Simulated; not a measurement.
# Run report: Si2NH7O, nudged elastic band

Si2NH7O, computed with RKS revPBE-D4/def2-SVPD.

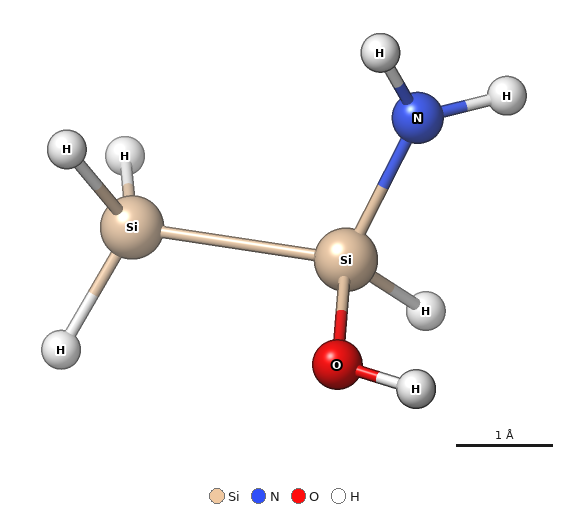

Fig. 1: The starting structure (ball-and-stick view, seen at a tilt). Bond lengths as drawn: H–N 1.00 to 1.01 Å, H–O 0.96 Å, H–Si 1.49 Å, N–Si 1.71 Å, O–Si 1.65 Å and Si–Si 2.34 Å.

### Input file
```yaml
crystal:
  periodic: [false, false, false]
  atoms:
    - {symbol: Si, position_ang: [-0.408608, 0.509491, -0.153414]}
    - {symbol: N, position_ang: [0.777591, 1.433259, 0.658858]}
    - {symbol: O, position_ang: [-0.378817, 0.610787, -1.803485]}
    - {symbol: H, position_ang: [-0.453974, 1.484775, -2.191579]}
    - {symbol: H, position_ang: [-1.696152, 1.042882, 0.376483]}
    - {symbol: Si, position_ang: [-0.104243, -1.772279, 0.259862]}
    - {symbol: H, position_ang: [1.763365, 1.238741, 0.625577]}
    - {symbol: H, position_ang: [0.566487, 2.294196, 1.132108]}
    - {symbol: H, position_ang: [1.311278, -2.151312, -0.013612]}
    - {symbol: H, position_ang: [-0.988662, -2.621840, -0.582136]}
    - {symbol: H, position_ang: [-0.388366, -2.068599, 1.691337]}
basis:
  gaussian: {orbitals: def2-SVPD}
hamiltonian: {xc: {name: revPBE}, dispersion: d4}
neb:
  images: 4
  climbing: true
  max_iterations: 40
  initial_path: idpp
  max_displacement: 0.3
  final_atoms:
    - {symbol: Si, position_ang: [-0.758297, 0.319879, -0.650514]}
    - {symbol: N, position_ang: [0.657991, 1.474522, 0.116469]}
    - {symbol: O, position_ang: [-0.626316, 0.566861, -2.160474]}
    - {symbol: H, position_ang: [0.487077, 2.397586, -0.276165]}
    - {symbol: H, position_ang: [-1.860503, 0.921485, 0.176841]}
    - {symbol: Si, position_ang: [-0.149135, -1.747545, 0.308446]}
    - {symbol: H, position_ang: [1.553739, 1.158124, -0.245232]}
    - {symbol: H, position_ang: [0.708685, 1.543891, 1.129373]}
    - {symbol: H, position_ang: [1.200085, -2.173285, -0.162834]}
    - {symbol: H, position_ang: [-1.130553, -2.809751, -0.035698]}
    - {symbol: H, position_ang: [-0.082873, -1.651666, 1.799788]}
```

Hardware: 4 threads of Arm Neoverse V1, 23 GiB of memory available, shared host.

Launched with:
```bash
dft run in.yaml --threads 4 --pin off --events-out ev --progress --plain --max-ram 9574MiB
```

### The program's output
```
Functional definition: revPBE
  name "revPBE"
  cite "Zhang & Yang, Phys. Rev. Lett. 80, 890 (1998) doi:10.1103/PhysRevLett.80.890"
  cite "Perdew, Burke & Ernzerhof, Phys. Rev. Lett. 77, 3865 (1996) doi:10.1103/PhysRevLett.77.3865"
  parameter kappa = 1.245
  parameter beta = 0.06672455060314922
  exchange = pbe_x(kappa = kappa, mu = beta*pi^2/3)
  correlation = pbe_c(beta = beta)
1264 factors; their error is unknown
mean field evaluation 1: about -19384.0768 eV, gradient 8.0e1 eV
mean field evaluation 2: about -19332.2355 eV, gradient 1.6e2 eV
mean field evaluation 4: about -19395.8855 eV, gradient 1.4e1 eV
mean field evaluation 8: about -19396.3306 eV, gradient 1.5e-1 eV
mean field evaluation 16: about -19396.2929 eV, gradient 2.1e-4 eV
mean field -19396.29288986 eV, -712.8006164227 hartree, gradient 4.9e-5 eV, S^2 0.000000; 0 other end points of the search recorded, 0 dependent functions left out
the calculation of the forces begins
reference -19396.29295224 eV, -712.8006187151 hartree; 25, 25 occupied and 122, 122 virtual orbitals, 1264 factors
1264 factors; their error is unknown
mean field evaluation 32: about -19395.1369 eV, gradient 3.0e-3 eV
mean field -19395.13689218 eV, -712.7581342915 hartree, gradient 4.3e-5 eV, S^2 0.000000; 0 other end points of the search recorded, 0 dependent functions left out
[... from here on the field's lines of each further geometry are left out, up to the last ...]
WARN: NEB end point (image 0): max|allowed force component| = 1.236e0 eV/Å (the criterion of neb.relax_end_points is 1.000e-2). That is over neb.f_tol: it is no minimum, so the barrier can be far off. Relax it first
WARN: NEB end point (image 5): max|allowed force component| = 2.274e0 eV/Å (the criterion of neb.relax_end_points is 1.000e-2). That is over neb.f_tol: it is no minimum, so the barrier can be far off. Relax it first
NEB iter   1: max|band force component| = 5.237e0 eV/Å  barrier→ = 3.6434 eV  barrier← = 2.4984 eV  Δτ_max = 0.3000 Å  (179 SCF iters)
NEB iter   2: max|band force component| = 3.912e0 eV/Å  barrier→ = 2.3435 eV  barrier← = 1.1985 eV  Δτ_max = 0.3000 Å  (144 SCF iters)
NEB iter   3: max|band force component| = 8.262e1 eV/Å  barrier→ = 10.7028 eV  barrier← = 9.5578 eV  Δτ_max = 0.1492 Å  (142 SCF iters)
NEB iter   4: max|band force component| = 2.626e1 eV/Å  barrier→ = 2.5561 eV  barrier← = 1.4111 eV  Δτ_max = 0.1512 Å  (145 SCF iters)
NEB iter   5: max|band force component| = 1.473e1 eV/Å  barrier→ = 1.5243 eV  barrier← = 0.3792 eV  Δτ_max = 0.1517 Å  (119 SCF iters)
NEB iter   6: max|band force component| = 5.270e0 eV/Å  barrier→ = 1.4203 eV  barrier← = 0.2753 eV  Δτ_max = 0.1937 Å  (117 SCF iters)
NEB iter   7: max|band force component| = 1.374e0 eV/Å  barrier→ = 1.3376 eV  barrier← = 0.1926 eV  Δτ_max = 0.2970 Å  (124 SCF iters)
NEB iter   8: max|band force component| = 2.670e0 eV/Å  barrier→ = 1.3833 eV  barrier← = 0.2383 eV  Δτ_max = 0.1504 Å  (136 SCF iters)
NEB iter   9: max|band force component| = 3.344e-1 eV/Å  barrier→ = 1.1659 eV  barrier← = 0.0208 eV  CI = image 3  Δτ_max = 0.1495 Å  (127 SCF iters)
NEB iter  10: max|band force component| = 4.309e-1 eV/Å  barrier→ = 1.2747 eV  barrier← = 0.1296 eV  CI = image 3  Δτ_max = 0.0743 Å  (122 SCF iters)
NEB iter  11: max|band force component| = 4.118e-1 eV/Å  barrier→ = 1.3052 eV  barrier← = 0.1602 eV  CI = image 3  Δτ_max = 0.0725 Å  (123 SCF iters)
NEB iter  12: max|band force component| = 4.328e-1 eV/Å  barrier→ = 1.3389 eV  barrier← = 0.1939 eV  CI = image 3  Δτ_max = 0.0648 Å  (122 SCF iters)
NEB iter  13: max|band force component| = 4.906e-1 eV/Å  barrier→ = 1.3806 eV  barrier← = 0.2356 eV  CI = image 3  Δτ_max = 0.0742 Å  (120 SCF iters)
NEB iter  14: max|band force component| = 3.414e-1 eV/Å  barrier→ = 1.4321 eV  barrier← = 0.2871 eV  CI = image 3  Δτ_max = 0.1135 Å  (120 SCF iters)
NEB iter  15: max|band force component| = 2.153e-1 eV/Å  barrier→ = 1.4479 eV  barrier← = 0.3029 eV  CI = image 3  Δτ_max = 0.0471 Å  (121 SCF iters)
NEB iter  16: max|band force component| = 1.141e-1 eV/Å  barrier→ = 1.4495 eV  barrier← = 0.3044 eV  CI = image 3  Δτ_max = 0.0221 Å  (123 SCF iters)
NEB iter  17: max|band force component| = 8.068e-2 eV/Å  barrier→ = 1.4473 eV  barrier← = 0.3023 eV  CI = image 3  Δτ_max = 0.0404 Å  (124 SCF iters)
NEB iter  18: max|band force component| = 4.353e-2 eV/Å  barrier→ = 1.4450 eV  barrier← = 0.3000 eV  CI = image 3  Δτ_max = 0.0462 Å  (123 SCF iters)
NEB iter  19: max|band force component| = 1.013e-1 eV/Å  barrier→ = 1.4440 eV  barrier← = 0.2989 eV  CI = image 3  Δτ_max = 0.0232 Å  (31 SCF iters)
NEB iter  20: max|band force component| = 7.596e-2 eV/Å  barrier→ = 1.4434 eV  barrier← = 0.2983 eV  CI = image 3  Δτ_max = 0.0232 Å  (123 SCF iters)
NEB iter  21: max|band force component| = 5.875e-2 eV/Å  barrier→ = 1.4432 eV  barrier← = 0.2981 eV  CI = image 3  Δτ_max = 0.0231 Å  (123 SCF iters)
NEB iter  22: max|band force component| = 5.133e-2 eV/Å  barrier→ = 1.4429 eV  barrier← = 0.2979 eV  CI = image 3  Δτ_max = 0.0231 Å  (122 SCF iters)
the calculation of the forces begins
reference -19395.22760348 eV, -712.7614678706 hartree; 25, 25 occupied and 122, 122 virtual orbitals, 1264 factors
these checks for a lower state are left out or cut short: stability, starts, cluster_reference, orbital_swaps, neighbouring_geometries, increment
1264 factors; their error is unknown
mean field -19395.19444129 eV, -712.7602491826 hartree, gradient 7.4e-7 eV, S^2 0.000000; 0 other end points of the search recorded, 0 dependent functions left out
the calculation of the forces begins
reference -19395.19450302 eV, -712.7602514509 hartree; 25, 25 occupied and 122, 122 virtual orbitals, 1264 factors
NEB iter  23: max|band force component| = 2.907e-2 eV/Å  barrier→ = 1.4428 eV  barrier← = 0.2978 eV  CI = image 3  CI's point: of a kind that is not told: the force calls were inconclusive, a negative curvature could not be distinguished from the path's own, the only one lies far off the path, or fixed occupations may fill a level only in part  Δτ_max = 0.0000 Å  (953 SCF iters)
```

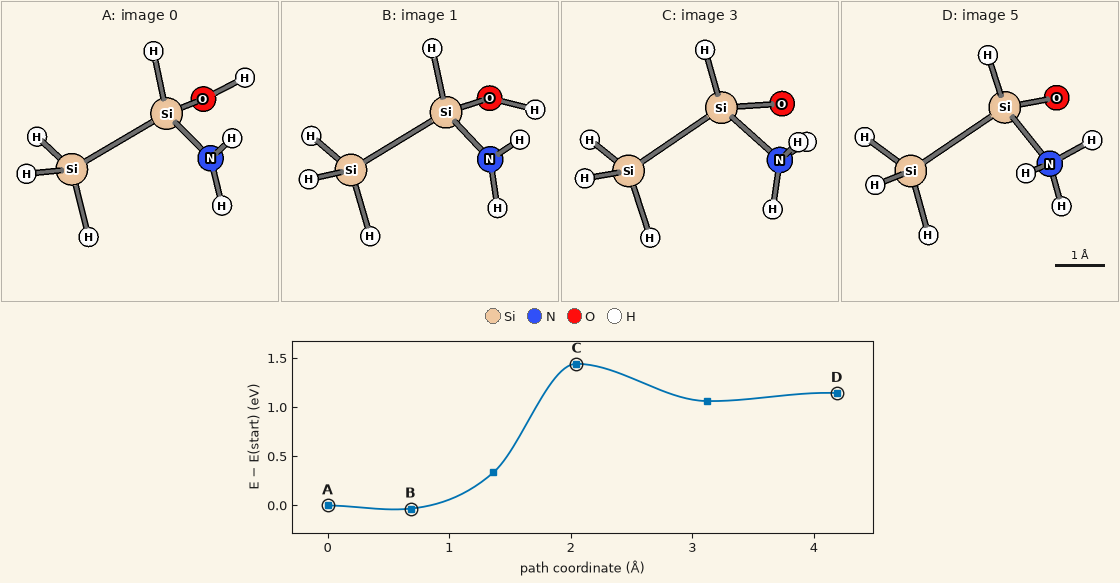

Fig. 2: Images of the last band (counted from 0; ball-and-stick, seen at a tilt) above the energy along the path; the line is a cubic interpolation that uses the forces. The highest image is number 3, 1.443 eV above the start and 0.298 eV above the end (the climbing image); the end lies 1.145 eV above the start. The path is 4.19 Å long. The band converged in 23 iterations. The end points carry forces over 0.1 eV/Å, so they aren't fully relaxed minima and the barriers are approximate.

```
WARN: NEB end point (image 0): the path dips 0.032305 eV below it before the top, so the barrier from the dip is that much higher. The path crosses a lower well, or the end point is a saddle point, which neb.relax_end_points tests for
WARN: NEB end point (image 5): the path dips 0.081758 eV below it before the top, so the barrier from the dip is that much higher. The path crosses a lower well, or the end point is a saddle point, which neb.relax_end_points tests for
Total energy: -19395.49233282 eV, -712.7711964943 hartree
Atom 0 at    -0.739883     0.288523    -0.401353 Å, force     0.005351     0.001919    -0.019689 eV/Å
Atom 1 at     0.611345     1.582891     0.032243 Å, force    -0.002603     0.001947    -0.014628 eV/Å
Atom 2 at    -0.400681     0.676565    -1.953823 Å, force    -0.000138    -0.002236     0.023035 eV/Å
Atom 3 at     0.462931     1.508397    -1.185210 Å, force    -0.000654    -0.003871     0.010204 eV/Å
Atom 4 at    -2.000349     0.801474     0.256797 Å, force    -0.001400     0.001242     0.002957 eV/Å
Atom 5 at    -0.070502    -1.807539     0.458779 Å, force    -0.003150     0.005737    -0.000480 eV/Å
Atom 6 at     1.526636     1.277765     0.381339 Å, force     0.002716    -0.000468    -0.001773 eV/Å
Atom 7 at     0.350525     2.471294     0.475341 Å, force    -0.001548     0.000689     0.000014 eV/Å
Atom 8 at     1.382894    -2.028468     0.132031 Å, force    -0.000090    -0.000074     0.003207 eV/Å
Atom 9 at    -0.883784    -2.914905    -0.152442 Å, force     0.001236    -0.000070    -0.000004 eV/Å
Atom 10 at    -0.239231    -1.855895     1.956297 Å, force     0.000280    -0.004815    -0.002844 eV/Å
Dipole moment:     0.323304     0.284724     0.819540 e Å
```

### The last band as extended XYZ (Å, eV, eV/Å)
```
11
Properties=species:S:1:pos:R:3:forces:R:3 image=0 energy=-19396.93508
Si   -0.4086    0.5095   -0.1534   -0.5128  -0.5796   0.8977
N     0.7776    1.4333    0.6589    0.2365   0.1273   0.2051
O    -0.3788    0.6108   -1.8035    0.0792  -0.4359  -1.2356
H    -0.4540    1.4848   -2.1916   -0.0495   0.5394  -0.3127
H    -1.6962    1.0429    0.3765   -0.2710   0.1086   0.1225
Si   -0.1042   -1.7723    0.2599   -0.0257   0.1194  -0.0266
H     1.7634    1.2387    0.6256    0.5837  -0.0930   0.0054
H     0.5665    2.2942    1.1321   -0.0939   0.5101   0.2920
H     1.3113   -2.1513   -0.0136    0.2851  -0.0687  -0.0598
H    -0.9887   -2.6218   -0.5821   -0.1768  -0.1735  -0.1753
H    -0.3884   -2.0686    1.6913   -0.0549  -0.0541   0.2871
11
Properties=species:S:1:pos:R:3:forces:R:3 image=1 energy=-19396.96738
Si   -0.5351    0.4805   -0.1594    0.0188   0.0118  -0.0115
N     0.6778    1.4512    0.6356    0.0036  -0.0099   0.0440
O    -0.4929    0.6898   -1.8582    0.0100  -0.0248   0.0269
H     0.0471    1.4666   -2.0883   -0.0645  -0.0253  -0.1077
H    -1.8639    0.9502    0.3719    0.0176   0.0201  -0.0060
Si   -0.0925   -1.7898    0.2951    0.0027   0.0082  -0.0034
H     1.6684    1.2164    0.6220    0.0102   0.0141   0.0296
H     0.5063    2.4021    0.9559    0.0023  -0.0018   0.0394
H     1.3212   -2.1025   -0.1239    0.0030  -0.0039   0.0076
H    -1.0227   -2.7269   -0.4263    0.0000   0.0208  -0.0150
H    -0.2137   -2.0375    1.7755   -0.0037  -0.0093  -0.0039
11
Properties=species:S:1:pos:R:3:forces:R:3 image=2 energy=-19396.59869
Si   -0.6310    0.4069   -0.2383    0.2015   0.1545   0.2116
N     0.6215    1.5144    0.3423   -0.0379  -0.0908   0.4361
O    -0.4336    0.7818   -1.8919    0.0249   0.0068   0.0036
H     0.2747    1.4465   -1.6665   -0.2872  -0.1740  -0.8799
H    -1.9643    0.8365    0.3164    0.0183   0.0187  -0.0727
Si   -0.0794   -1.8073    0.3715    0.0179   0.0216  -0.0111
H     1.5881    1.2321    0.4827    0.0449   0.0037   0.1616
H     0.4240    2.4483    0.6923    0.0149   0.0122   0.1950
H     1.3548   -2.0656   -0.0071    0.0121  -0.0099   0.0022
H    -0.9458   -2.8579   -0.2691   -0.0069   0.0537  -0.0301
H    -0.2090   -1.9357    1.8676   -0.0025   0.0034  -0.0163
11
Properties=species:S:1:pos:R:3:forces:R:3 image=3 energy=-19395.49227
Si   -0.7399    0.2885   -0.4014    0.0054   0.0019  -0.0197
N     0.6113    1.5829    0.0322   -0.0026   0.0019  -0.0146
O    -0.4007    0.6766   -1.9538   -0.0001  -0.0022   0.0230
H     0.4629    1.5084   -1.1852   -0.0007  -0.0039   0.0102
H    -2.0003    0.8015    0.2568   -0.0014   0.0012   0.0030
Si   -0.0705   -1.8075    0.4588   -0.0032   0.0057  -0.0005
H     1.5266    1.2778    0.3813    0.0027  -0.0005  -0.0018
H     0.3505    2.4713    0.4753   -0.0015   0.0007   0.0000
H     1.3829   -2.0285    0.1320   -0.0001  -0.0001   0.0032
H    -0.8838   -2.9149   -0.1524    0.0012  -0.0001   0.0000
H    -0.2392   -1.8559    1.9563    0.0003  -0.0048  -0.0028
11
Properties=species:S:1:pos:R:3:forces:R:3 image=4 energy=-19395.87181
Si   -0.8201    0.1737   -0.6689   -0.0034   0.0173  -0.0169
N     0.5813    1.5488   -0.0319    0.0146  -0.0112   0.0033
O    -0.6346    0.2807   -2.2370   -0.0115  -0.0141   0.0028
H     0.7130    2.0645   -0.9153    0.0050   0.0175   0.0101
H    -1.9787    0.8348    0.0685   -0.0057  -0.0098  -0.0038
Si   -0.0555   -1.7409    0.5157   -0.0031  -0.0073   0.0033
H     1.4869    1.1362    0.2246    0.0031   0.0000  -0.0045
H     0.2990    2.2072    0.7058   -0.0017  -0.0074   0.0035
H     1.4150   -1.9390    0.2391    0.0020   0.0055  -0.0005
H    -0.7939   -2.9788    0.0887    0.0008   0.0014   0.0011
H    -0.2126   -1.5870    2.0107   -0.0001   0.0081   0.0016
11
Properties=species:S:1:pos:R:3:forces:R:3 image=5 energy=-19395.79005
Si   -0.6862    0.1507   -0.7790   -0.5987  -0.4158   1.7519
N     0.5209    1.5325   -0.0300   -0.0816  -0.1287   0.0267
O    -0.3717    0.1939   -2.2816    0.4781   0.0552  -2.2744
H     0.3338    2.3703   -0.5764   -0.0629   0.4360  -0.2432
H    -1.9327    0.7544   -0.1932   -0.2849   0.1503   0.1520
Si   -0.0543   -1.6928    0.5503   -0.0134   0.1100  -0.0411
H     1.4788    1.2557   -0.2276    0.4955  -0.0999  -0.0770
H     0.4293    1.7485    0.9591   -0.0180   0.1455   0.5256
H     1.3748   -2.0492    0.3171    0.2877  -0.0661  -0.0518
H    -0.8958   -2.8821    0.2549   -0.1743  -0.2434  -0.0633
H    -0.1969   -1.3817    2.0065   -0.0274   0.0568   0.2947
```

### Summary

| quantity | value |
| --- | --- |
| outcome | converged |
| highest image above the start | 1.443 eV |
| highest image above the end | 0.298 eV |
| dipole moment (one image of the band) | 4.45 D |
| wall time | 2.9 min (CPU time 11 min) |
| peak memory | 0.48 GiB |
